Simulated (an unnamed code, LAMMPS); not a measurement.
# Settings and their price: aqueous NH4+ and triflate, 1.9 mol of salt per kg of water on h-BN at 400 K (164 atoms)

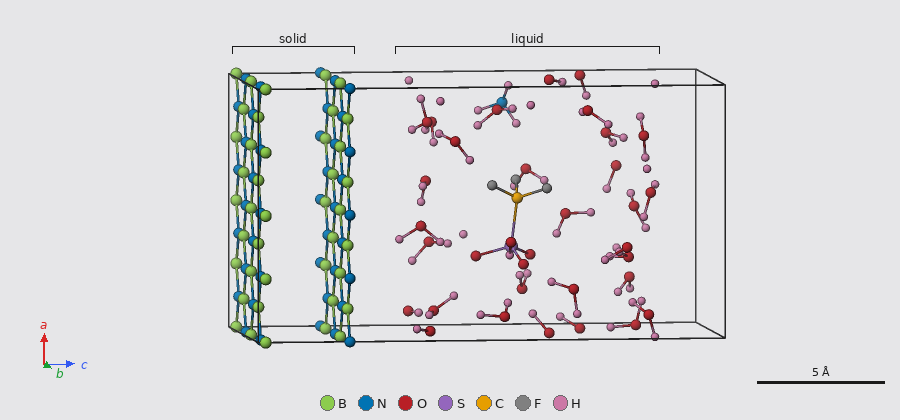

The cell (boron green, nitrogen blue, oxygen red, sulfur purple, carbon orange, fluorine grey, hydrogen pink). Bonds to atoms that aren't drawn are left out. Some periodic images of atoms are drawn too.

The cell holds 164 atoms: 32 B, 33 N, 32 O, 1 S, 1 C, 3 F and 62 H. Cell: a = 10.000 Å, b = 8.660 Å, c = 18.565 Å, α = 90.0°, β = 90.0°, γ = 90.0°. It derives from BN (2 layer(s) of h-BN, 4 x 2 rectangular cells, a = 2.5 A). 29 H2O, 1 NH4+, 1 triflate placed at random, at 1.12 g/cm³, on a fixed slab of 2 layer(s) of h-BN, 4 x 2 rectangular cells, a = 2.5 Å, filling the gap to the slab's periodic image; overlaps pushed apart, then 10 ps at 420 K with MMFF94 bonds, angles, torsions, charges and radii (Halgren, J. Comput. Chem. 17, 490 (1996)) in harmonic and 12-6 forms; SPC/E water (Berendsen, Grigera and Straatsma, J. Phys. Chem. 91, 6269 (1987)); UFF radii (Rappe et al., J. Am. Chem. Soc. 114, 10024 (1992)) and scaled formal charges on the fixed solid. Snapshot after 20 ps at 400 K and fixed volume. Regions: solid, 64 atoms (32 B and 32 N); liquid, 100 atoms (32 O, 1 S, 1 C, 3 F, 1 N and 62 H).

Geometry: as built.

Reference run: Kohn-Sham DFT, PBE+D3(BJ), PAW (set soft_2), plane waves (unnamed code), cutoff 750 eV, Γ point, gaussian smearing of 0.05 eV.

* r.m.s. force component: 0.523 eV/Å
* gap (highest filled to lowest empty level): 3.52 eV
* SCF cycles: 10
* time: 12 s on 8 threads of Intel Xeon 6975P-C (Granite Rapids), shared host

**Question.** The same geometry is run again with each of these changes. How far do the results move, and how long does each run take?
- support functions medium
- support functions low
- support functions high
- support functions medium, radius 3.27 Å
- support functions medium, radius 3.54 Å
- support functions medium, radius 3.78 Å
- support functions medium, radius 4.05 Å
- support functions medium, radius 4.55 Å
- support functions medium, radius 5.06 Å

Each row is set against the run with plane waves at 750 eV (Kohn-Sham DFT, PBE+D3(BJ), PAW (set soft_2), plane waves; r.m.s. force component 0.523 eV/Å). Energies are set beside the reference only for runs with its functional, potentials and electron count. Times are for 8 threads of Intel Xeon 6975P-C (Granite Rapids), shared host.

| run | Δ force, r.m.s. (meV/Å) | share of r.m.s. force (%) | Δ energy (meV/atom) | Δ gap (eV) | cycles | time | host memory (GiB) |
| --- | --- | --- | --- | --- | --- | --- | --- |
| reference | - | - | - | - | 10 | 12 s | 4.9 |
| support functions medium | 1.53 | 0.293 | -0.562 | -2.0e-4 | 17 | 62 s | 5.3 |
| support functions low | 1.44 | 0.276 | -0.545 | 0.0018 | 15 | 47 s | 4.6 |
| support functions high | 1.41 | 0.269 | -0.622 | -3.0e-4 | 23 | 5.7 min | 15 |
| support functions medium, radius 3.27 Å | 1.56 | 0.298 | -0.562 | 0 | 17 | 59 s | 5.2 |
| support functions medium, radius 3.54 Å | 1.52 | 0.291 | -0.562 | -7.0e-4 | 17 | 73 s | 5.6 |
| support functions medium, radius 3.78 Å | 1.50 | 0.286 | -0.562 | -0.0022 | 18 | 85 s | 6.0 |
| support functions medium, radius 4.05 Å | 1.50 | 0.286 | -0.562 | -0.0017 | 18 | 1.7 min | 6.6 |
| support functions medium, radius 4.55 Å | 1.51 | 0.289 | -0.562 | -0.0018 | 18 | 2.4 min | 8.2 |
| support functions medium, radius 5.06 Å | 1.51 | 0.288 | -0.562 | -0.002 | 18 | 3.6 min | 10 |

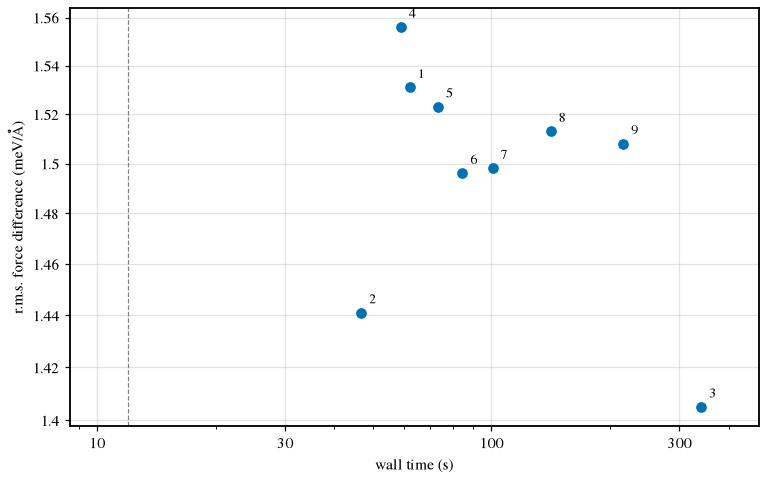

Force difference from the reference against wall time; the dashed line marks the reference's time. Points: 1 support functions medium; 2 support functions low; 3 support functions high; 4 support functions medium, radius 3.27 Å; 5 support functions medium, radius 3.54 Å; 6 support functions medium, radius 3.78 Å; 7 support functions medium, radius 4.05 Å; 8 support functions medium, radius 4.55 Å; 9 support functions medium, radius 5.06 Å.

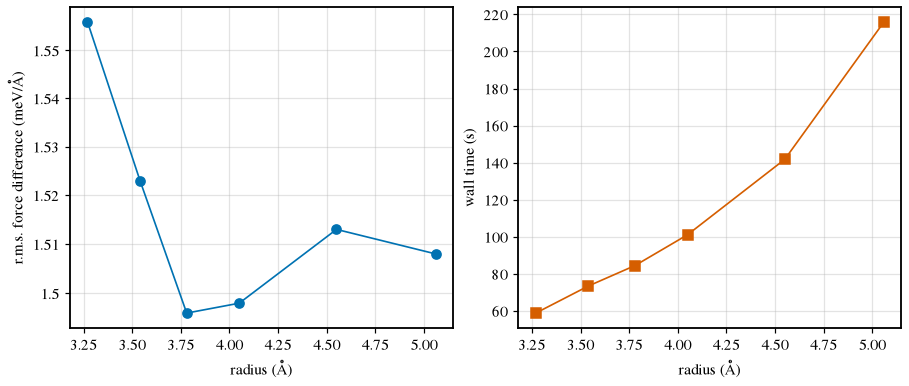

Force difference and time against the radius.

Among numerical settings the force difference runs from 1.4 meV/Å (support functions high) to 1.6 meV/Å (support functions medium, radius 3.27 Å). At 164 atoms the fastest of the runs at a preset level, support functions low, takes 3.9 times the time of plane waves, in 15 SCF cycles against 10. Differences between support functions and plane waves include what basis error the plane-wave run still has. As the radius goes from 3.27 to 5.06 Å, the force difference goes from 1.6 to 1.5 meV/Å, and the time from 59 s to 3.6 min. 

[Hosts, paths, dates, database ids (printed as entryN), source tags and the programs' standing remarks are cut or masked in the printed files.]

[The MMFF94 radii named for the starting cell were scaled by 0.96; in molecules described by MMFF94, hydrogen bound to N, O or S took a small fixed 12-6 site in their place.]
